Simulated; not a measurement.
Si5H2: single-point calculation

The run: single-point calculation of Si5H2. Method and program: RKS PBE0-D4/def2-TZVP.

The geometry comes from this level: B3LYP-D4/def2-SVP.

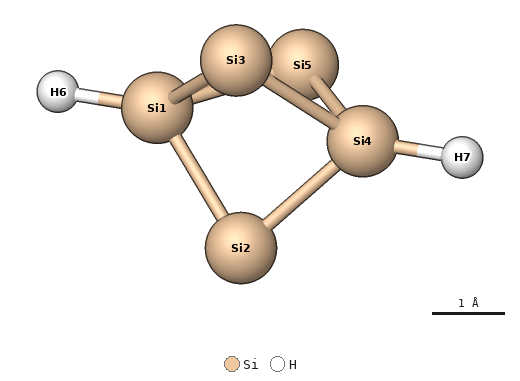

**Figure 1.** The structure (ball-and-stick view, seen at a tilt; atoms are numbered from 1 in the order of the input). Bond lengths as drawn: H–Si 1.48 Å and Si–Si 2.33 Å.

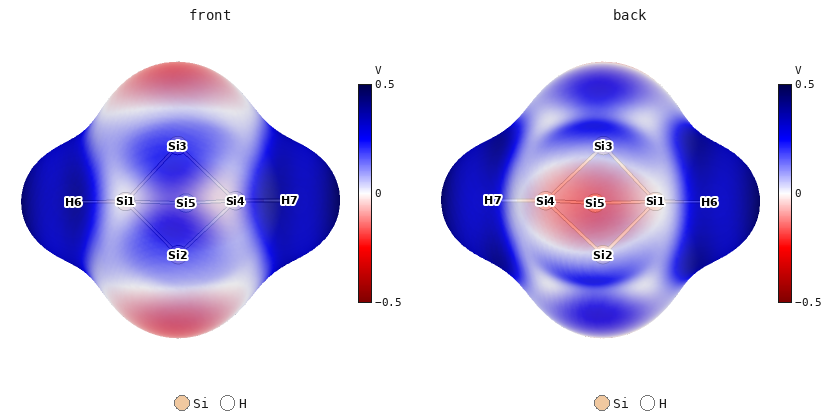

**Figure 2.** The electrostatic potential painted on the density surface at 0.001 e/bohr³, seen face on and from behind; red is negative and blue positive.

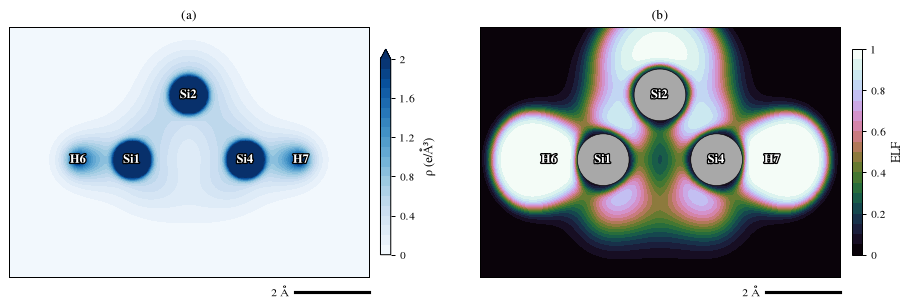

**Figure 3.** (a) total electron density; (b) ELF on the plane of atoms Si1, Si2 and Si4. Grey discs, where drawn, cover atomic cores. Atoms in the plane: Si and H.

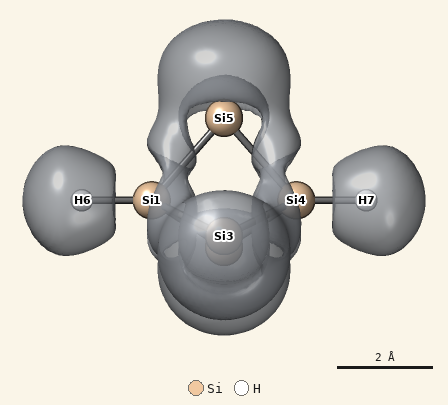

**Figure 4.** Isosurface of the electron localisation function at 0.75 (grey), seen from the side. Core shells and regions of very low density are left out. Values along some short contacts: Si–H (1.48 Å): the ELF climbs to about 1 towards the hydrogen.

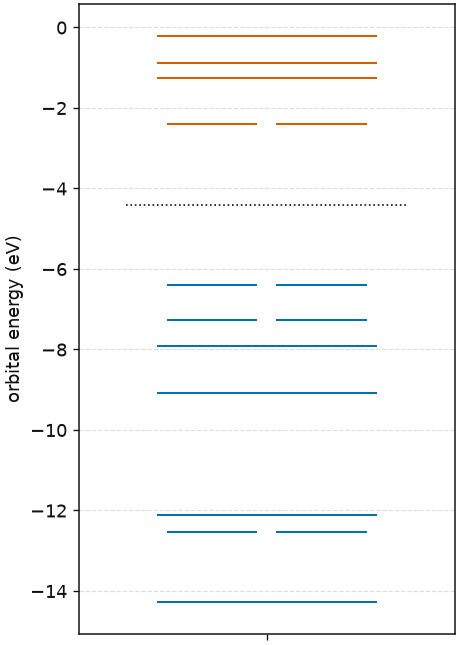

**Figure 5.** Orbital energies near the frontier; the dotted line parts filled from empty levels, and levels within 0.02 eV of each other stand side by side. Highest filled −6.39 eV, lowest empty −2.41 eV, 3.98 eV apart.

These pictures come from the run below.

## The input
```yaml
crystal:
  periodic: [false, false, false]
  atoms:
    - {symbol: Si, position_ang: [0.561117, -0.104973, -1.422143]}
    - {symbol: Si, position_ang: [0.667805, -1.574252, 0.379671]}
    - {symbol: Si, position_ang: [-1.621667, 0.130028, -0.649394]}
    - {symbol: Si, position_ang: [-0.561120, 0.104965, 1.422140]}
    - {symbol: Si, position_ang: [0.953846, 1.444233, 0.269710]}
    - {symbol: H, position_ang: [1.103609, -0.206561, -2.797788]}
    - {symbol: H, position_ang: [-1.103589, 0.206560, 2.797794]}
basis:
  gaussian: {orbitals: def2-TZVP, initial_orbitals: start.molden}
hamiltonian: {xc: pbe0, dispersion: d4}
scf: {omitted_lower_state_checks: [starts]}
output: {orbitals: {seedname: orbitals}}
```

Command:
```bash
dft run in.yaml --threads 4 --pin off --events-out ev --progress --plain --max-ram 3916MiB
```

## What the program printed
```
Functional definition: PBE0
  name "PBE0"
  cite "Adamo & Barone, J. Chem. Phys. 110, 6158 (1999) doi:10.1063/1.478522"
  cite "Perdew, Burke & Ernzerhof, Phys. Rev. Lett. 77, 3865 (1996) doi:10.1103/PhysRevLett.77.3865"
  parent pbe
  parameter a = 0.25
  parameter kappa = 0.804
  parameter beta = 0.06672455060314922
  exchange = (1 - a)*pbe_x(kappa = kappa, mu = beta*pi^2/3) + a*exact_x
  correlation = pbe_c(beta = beta)
these checks for a lower state are left out or cut short: starts
1428 factors; their error is unknown
mean field evaluation 1: about -39401.0516 eV, gradient 1.4e2 eV
mean field evaluation 2: about -39403.4723 eV, gradient 3.1e0 eV
mean field evaluation 4: about -39403.6683 eV, gradient 1.6e-1 eV
mean field -39403.66831691 eV, -1448.0581018809 hartree, gradient 5.5e-5 eV, S^2 0.000000; 0 other end points of the search recorded, 0 dependent functions left out
reference -39403.66834896 eV, -1448.0581030586 hartree; 36, 36 occupied and 161, 161 virtual orbitals, 1428 factors
Total energy: -39404.04141249 eV, -1448.0718128904 hartree
Checks for a lower state left out: starts
```

## Key numbers

- outcome: converged
- total energy: −39404.0414 eV
- mean-field energy: −39403.6683 eV
- dispersion energy: −0.3731 eV
- SCF solution under orbital rotations: stable
- HOMO: −6.39 eV
- LUMO: −2.41 eV
- hardware: 4 threads of Arm Neoverse V2, 23 GiB of memory available, shared host
- wall time: 2.6 s (CPU time 9.7 s)
- peak memory: 0.59 GiB
